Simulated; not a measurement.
Si$_{3}$C$_{3}$F: single-point calculation (part 1 of 3)

- system: Si$_{3}$C$_{3}$F (slab, 7 atoms in the cell)
- method: DFT PBEsol, scalar-relativistic, plane waves, PAW, PAW set soft_1, spin-polarised

The structure derives from an entry of the Crystallography Open Database. Figures and captions count atoms from 1; the log counts them from 0 in places.

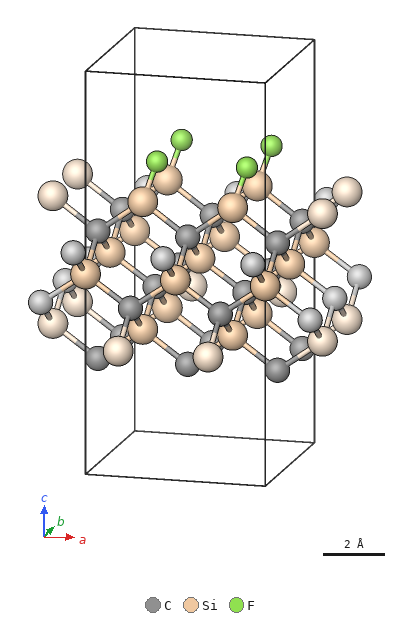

*The input geometry (ball-and-stick view of the 2 × 2 repeat of the cell, with the vacuum cut short, seen slightly off an axis; neighbours outside the cell are drawn fainter). An atom can appear more than once, as a periodic image.*

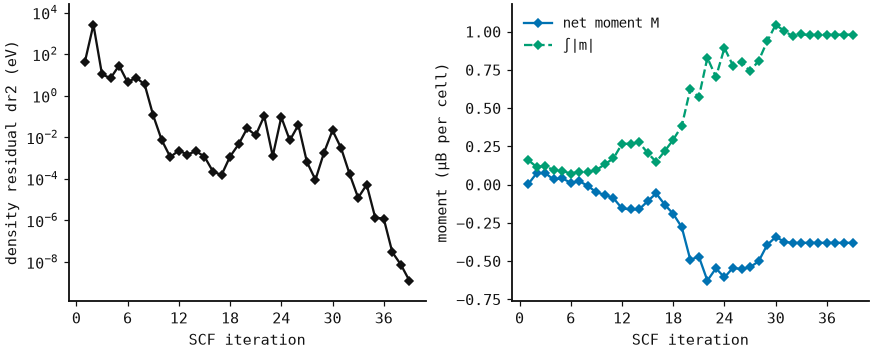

*Convergence of the self-consistent field: density residual dr2 and magnetic moment against the SCF iteration.*

The residual falls unevenly and jumps up by a factor of two or more 12 times on the way down. The net moment goes from 0.0 to −0.4 μB per cell.

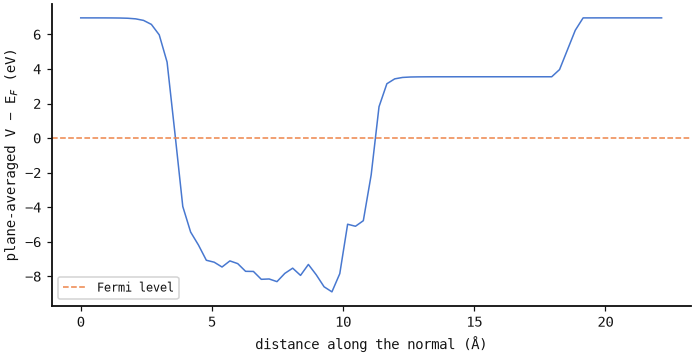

*Plane average of the electrostatic potential energy of an electron across the cell, from the Fermi level.*

The vacuum level lies 3.55 eV above the Fermi level on the upper side and 6.96 eV on the lower.

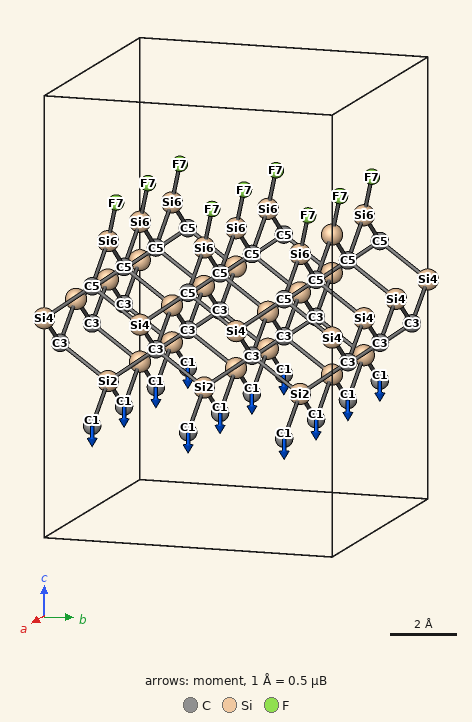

*Magnetic moments of the sites as blue arrows (ball-and-stick view of the 3 × 3 repeat of the cell, with the vacuum cut short, seen slightly off an axis; atoms are numbered from 1 in the order of the input); small moments hardly show. The run is collinear, so the axis drawn is arbitrary.*

Site moments: C1 (−0.34 μB). They are counted near the atoms and needn't add up to the moment of the cell.

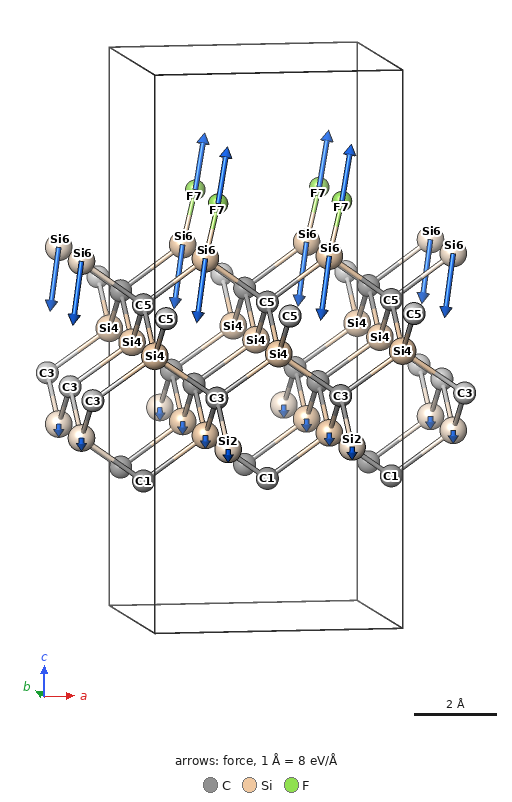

*Forces on the atoms as blue arrows (ball-and-stick view of the 2 × 2 repeat of the cell, with the vacuum cut short, seen slightly off an axis; neighbours outside the cell are drawn fainter; atoms are numbered from 1 in the order of the input); the smallest are left out.*

The largest act on Si6 (12.94 eV/Å); F7 (11.56 eV/Å). The geometry is not a stationary point of this energy.

The input that produced these results follows, with the program's output.

### Input file
```yaml
crystal:
  lattice:
    - [3.0807229203, 0.0, 0.0]
    - [0.0, 3.0807229203, 0.0]
    - [0.0, 0.0, 22.4397802203]
  atoms:
    - { symbol: C, position: [0.0, 0.5, 0.1782548653] }
    - { symbol: Si, position: [0.5, 0.5, 0.2267936666] }
    - { symbol: C, position: [0.5, 0.0, 0.2753324679] }
    - { symbol: Si, position: [0.0, 0.0, 0.3227303214] }
    - { symbol: C, position: [0.0, 0.5, 0.3715446449] }
    - { symbol: Si, position: [0.5, 0.5, 0.4206716879] }
    - { symbol: F, position: [0.625, 0.625, 0.4786045191], spin: 1.0 }
basis:
  ecutwfc: 420
kpoints:
  mp_grid: { grid: [9, 9, 1] }
hamiltonian:
  xc: pbesol
  pseudopotentials: { kind: paw, paw: { folder: soft_1 } }
scf:
  occupations: { method: gaussian, width: 0.05 }
output:
  forces: true
  eigenvalues: true
  populations: true
magnetization:
  spin_polarized: true
efield:
  axis: 3
  dipole_correction: true
  ramp_width: 0.04
```

Command:
```bash
dft run input.yaml --threads 1 --pin off --max-ram 3072MiB --backend cpu --events-out ev --progress --plain --runs-dir out
```

### What the program printed
```
Warning: [file] the record states the generating functional pbe (its physics header spells it `PBE`), which answers neither for hamiltonian.xc's functional nor for the pbesol family's — results may be inconsistent (PPs are generated against a specific XC)
Warning: [file] the record states the generating functional pbe (its physics header spells it `PBE`), which answers neither for hamiltonian.xc's functional nor for the pbesol family's — results may be inconsistent (PPs are generated against a specific XC)
Warning: [file] the record states the generating functional pbe (its physics header spells it `PBE`), which answers neither for hamiltonian.xc's functional nor for the pbesol family's — results may be inconsistent (PPs are generated against a specific XC)
Engine: dft, aarch64-unknown-linux-gnu
Pseudopotentials: kind: paw
Pseudopotential: C, paw, valence charge 4, recommended cutoff 420 eV (normal), [file]
Pseudopotential: Si, paw, valence charge 4, recommended cutoff 420 eV (normal), [file]
Pseudopotential: F, paw, valence charge 7, recommended cutoff 420 eV (normal), [file]
Functional definition: PBEsol
  exchange = pbesol_x
  correlation = pbesol_c
Crystal: 7 atoms, lattice volume = 212.973 Å³
Basis set: ecut = 420 eV, 4171 PW (Γ), exchange–correlation on 48×48×300 points (8 copies of the dense FFT grid, shifted against one another)
Bands: 23, of which v1, the nominal top of the filled ones, is band 16 counted from 1 (15 counted from 0)
Symmetry: 1 space group operations
k-points: 41 of 81 (time reversal used)
Non-local potential: C, projectors of the file, l = 0: 2, l = 1: 2, l = 2: 1
Non-local potential: Si, projectors of the file, l = 0: 2, l = 1: 2, l = 2: 1
Non-local potential: F, projectors of the file, l = 0: 2, l = 1: 2, l = 2: 1
PAW form: soft (Blöchl's): semilocal exchange-correlation on the pseudo side does not see the compensation charge
PAW frozen core: C, regenerated for the run's functional, and the local potential with it (the file was generated under x = pbe(κ = 0.804, μ = 0.2195149727645171), c = pbe(β = 0.06672455060314922))
PAW frozen core: Si, regenerated for the run's functional, and the local potential with it (the file was generated under x = pbe(κ = 0.804, μ = 0.2195149727645171), c = pbe(β = 0.06672455060314922))
PAW frozen core: F, regenerated for the run's functional, and the local potential with it (the file was generated under x = pbe(κ = 0.804, μ = 0.2195149727645171), c = pbe(β = 0.06672455060314922))
PAW one-centre angular grid: C, 110 points (default); XC on 64 Gauss nodes
PAW one-centre angular grid: Si, 110 points (default); XC on 64 Gauss nodes
PAW one-centre angular grid: F, 110 points (default); XC on 64 Gauss nodes
Initial density: superposition of atomic densities (neutral atoms: chi_scale 0, normalization atom)
Starting moments: Σ|m| = 1 μB on 1 of 7 sites
Initial wavefunctions: pseudopotential atomic-orbital guess
Functional: x = pbesol(κ = 0.804, μ = 0.12345679012345678), c = pbesol(β = 0.046)
```

Cost: the PBEsol single point behind this (7 atoms in its input) took 2.4 min (wall time) on one thread of Arm Neoverse V2, with a peak memory of 0.6 GiB. The host was shared, so the time is rough. The program was a development build.
